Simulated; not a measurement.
# Atoms in YAl₂

YAl₂ in the cubic space group Fd3̄m, with a = 7.808 Å. Cell and atoms were relaxed with PBEsol.

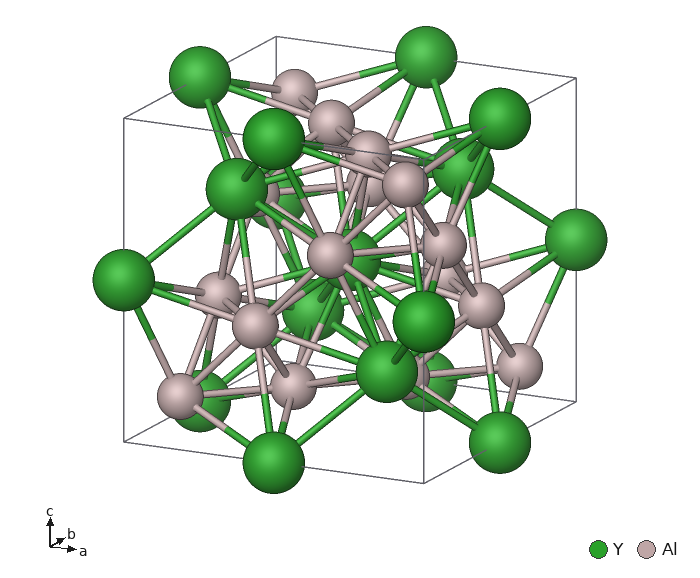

Thin lines mark the conventional cell.

Each Y has four Y neighbours, 3.38 Å away, at the corners of a regular tetrahedron. Each Al has six Y and six Al neighbours, six at 2.76 Å and six at 3.24 Å, at the corners of a distorted icosahedron.

With 8 formula units in a cell of 476.1 Å³ the density is 3.99 g/cm³. The run says nothing on whether this crystal structure is the stable one.

Run time: 4.8 s on 4 threads of Arm Neoverse V1, shared host (cell relaxation, PBEsol, YAl2, 6 atoms, k-mesh 9×9×9, cutoff 420 eV).
